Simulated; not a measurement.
# C₄H₁₃AlO: single points with varied inputs, part 2 of 2

Gaussian basis; the settings change from run to run. Earlier steps stand in the parts before.

## 9. PBE-QIDH/cc-pVTZ

This run has the search for lower states set to off.

in.yaml reads:

```yaml
crystal:
  periodic: [false, false, false]
  atoms:
    - {symbol: C, position_ang: [0.733678, 2.094893, -0.797554]}
    - {symbol: O, position_ang: [0.972206, 0.684797, -0.804143]}
    - {symbol: Al, position_ang: [-0.241172, -0.591628, 0.179753]}
    - {symbol: C, position_ang: [1.007497, -2.124609, 0.131576]}
    - {symbol: C, position_ang: [-1.809225, -0.595340, -1.016177]}
    - {symbol: C, position_ang: [-0.438379, 0.341790, 1.913838]}
    - {symbol: H, position_ang: [1.362134, 2.579364, -1.545771]}
    - {symbol: H, position_ang: [-0.313073, 2.230192, -1.060972]}
    - {symbol: H, position_ang: [0.916498, 2.515980, 0.192388]}
    - {symbol: H, position_ang: [1.896100, 0.490730, -0.617349]}
    - {symbol: H, position_ang: [1.252011, -2.443782, -0.887641]}
    - {symbol: H, position_ang: [0.565935, -2.995732, 0.628939]}
    - {symbol: H, position_ang: [1.953255, -1.932548, 0.653497]}
    - {symbol: H, position_ang: [-1.558529, -0.911616, -2.034134]}
    - {symbol: H, position_ang: [-2.572901, -1.291281, -0.650106]}
    - {symbol: H, position_ang: [-2.300431, 0.381814, -1.087693]}
    - {symbol: H, position_ang: [0.521216, 0.553025, 2.400573]}
    - {symbol: H, position_ang: [-0.984188, 1.289245, 1.839989]}
    - {symbol: H, position_ang: [-1.004630, -0.279894, 2.617291]}
basis:
  gaussian: {orbitals: cc-pVTZ}
hamiltonian: {xc: {name: PBE-QIDH}}
scf: {lower_state_search: off}
```

On the command line:

```sh
$ dft run in.yaml --threads 4 --pin off --events-out ev --progress --plain --max-ram 11315MiB
```

What it wrote (excerpt; [...] marks lines left out):

```text
Functional definition: PBE-QIDH
  name "PBE-QIDH"
  cite "Brémond, Sancho-García, Pérez-Jiménez & Adamo, J. Chem. Phys. 141, 031101 (2014) doi:10.1063/1.4890314"
  cite "Perdew, Burke & Ernzerhof, Phys. Rev. Lett. 77, 3865 (1996) doi:10.1103/PhysRevLett.77.3865"
[...]
2051 factors; integrals over basis functions are off by at most 1.2e-3 eV
[...]
mean field -12983.08828702 eV, -477.1196942945 hartree, gradient 5.4e-6 eV, S^2 0.000000; 0 other end points of the search recorded, 0 dependent functions left out
10 core orbitals not correlated: weight in the atoms' cores, before any rotation towards them, 1.000 or more for the frozen orbitals, at most 0.000 for the correlated occupied ones
reference -12983.08830247 eV, -477.1196948623 hartree; 19, 19 occupied and 337, 337 virtual orbitals, 2051 factors
second order -32.41333374 eV of doubles, -0.00000000 eV of singles
Total energy: -12993.89274704 eV, -477.5167508771 hartree
Checks for a lower state left out: stability, starts, cluster_reference, orbital_swaps, neighbouring_geometries, increment
```

Run time: 2.8 s. Hardware: 4 threads of AMD EPYC 9R45, shared host; peak memory 1.3 GiB.

## 10. wB97X/ANO-RCC-VTZP

Set apart from the defaults: charge +1, multiplicity 2.

Changes to in.yaml since step 9:

```diff
@@ -23,4 +23,6 @@
 basis:
-  gaussian: {orbitals: cc-pVTZ}
-hamiltonian: {xc: {name: PBE-QIDH}}
-scf: {lower_state_search: off}
+  gaussian: {orbitals: ANO-RCC-VTZP}
+total_charge: 1
+magnetization: {spin_polarized: true, initial_magnetization: 1}
+hamiltonian: {xc: {name: wB97X}}
+output: {forces: true}
```

The command is unchanged.

What it wrote (excerpt; [...] marks lines left out):

```text
Functional definition: wB97X
  name "wB97X"
  cite "Chai & Head-Gordon, J. Chem. Phys. 128, 084106 (2008) doi:10.1063/1.2834918"
  cite "Becke, J. Chem. Phys. 107, 8554 (1997) doi:10.1063/1.475007"
[...]
  # The coefficients of nought are those of the uniform gas.
[...]
      + exact_x_lr(omega)
[...]
      + integral(e_c_pw_opposite_spin*poly(b97_u_opposite, 1, cos1, cos2, cos3, cos4))
2219 factors; their error is unknown
689 factors; integrals over basis functions are off by at most 5.7e-6 eV
[...]
mean field -13012.83758351 eV, -478.2129607757 hartree, gradient 4.1e-6 eV, S^2 0.765154; 2 other end points of the search recorded, 0 dependent functions left out
[...]
reference -13012.83752920 eV, -478.2129587802 hartree; 29, 28 occupied and 337, 338 virtual orbitals, 2219 factors
Total energy: -13012.83752920 eV, -478.2129587802 hartree
Relativity: scalar
[...]
Atom 9 at     1.896100     0.490730    -0.617349 Å, force     0.071114    -0.033815    -0.196996 eV/Å
Atom 10 at     1.252011    -2.443782    -0.887641 Å, force    -0.113368     0.205347     0.011130 eV/Å
Atom 11 at     0.565935    -2.995732     0.628939 Å, force     0.063172     0.067696    -0.032759 eV/Å
Atom 12 at     1.953255    -1.932548     0.653497 Å, force    -0.082304    -0.052477    -0.079645 eV/Å
Atom 13 at    -1.558529    -0.911616    -2.034134 Å, force     0.801184    -0.016402     0.288323 eV/Å
Atom 14 at    -2.572901    -1.291281    -0.650106 Å, force     0.304941     0.013921     0.309120 eV/Å
Atom 15 at    -2.300431     0.381814    -1.087693 Å, force     0.183506    -0.073402     0.125532 eV/Å
Atom 16 at     0.521216     0.553025     2.400573 Å, force     0.377551    -0.418757    -0.849574 eV/Å
Atom 17 at    -0.984188     1.289245     1.839989 Å, force     0.009588    -0.211384    -0.593190 eV/Å
Atom 18 at    -1.004630    -0.279894     2.617291 Å, force    -0.030156    -0.430990    -0.589459 eV/Å
Dipole moment:    -0.023119     0.578499     0.255969 e Å
```

Run time: 62 s. Hardware: 4 threads of AMD EPYC 9R45, shared host; peak memory 4.2 GiB.

Largest force 3.467 eV/Å, ⟨S²⟩ 0.765.

## 11. The runs in one table

```
             level  charge  multiplicity               geometry  functions  energy (eV)   time
        PBE/6-31G*       0             1                relaxed        120   -12992.084  0.4 s
    PBEsol/pcseg-2       0             1                relaxed        366   -12955.788  1.2 s
   wB97X/def2-TZVP       0             1                relaxed        270   -13006.165  7.5 s
 revPBE/def2-TZVPD       0             1                 shaken        348   -13003.290   13 s
     wPBEh/cc-pVDZ       0             1                relaxed        153   -13008.785  4.8 s
 wB97X/def2-mTZVPP       1             2                relaxed        187   -13010.443   15 s
  B97M-V/def2-SVPD       0             1  relaxed, point charge        231   -12997.188   17 s
  PBE-QIDH/cc-pVTZ       0             1                relaxed        366   -12993.893  2.8 s
wB97X/ANO-RCC-VTZP       1             2                relaxed        366   -13012.838   62 s
```

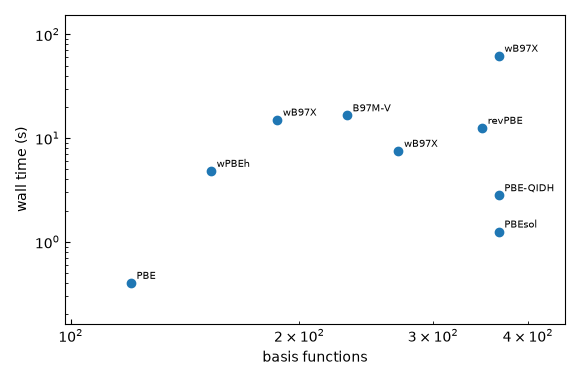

Wall time against the number of basis functions (shared host).

## 12. Outcome

This closing draws on all 2 parts.

| quantity | value |
| --- | --- |
| runs | 9 |
| quickest | PBE/6-31G*, 0.4 s |
| slowest | wB97X/ANO-RCC-VTZP, 62 s |
| spread of total energies, same state and geometry | 53.0 eV |
| dipole, same state and geometry | 4.43 to 4.53 D |

What this shows: wB97X/ANO-RCC-VTZP took 155 times as long as PBE/6-31G*. The jobs differ in tasks and options as well as level. The totals spread over 53 eV; they can't be compared across methods or bases. Some of these runs are scalar-relativistic and others not, which shifts the totals of all-electron atoms past neon by several eV an atom and more; core potentials, where a basis has them, take the core out of the total altogether. At the PBE0-D4/def2-TZVP geometry and in the same state, the sound runs without point charges leave forces up to 0.85 eV/Å (PBE/6-31G*). At that geometry and state the dipole changes by 2 % between the lowest and highest value.
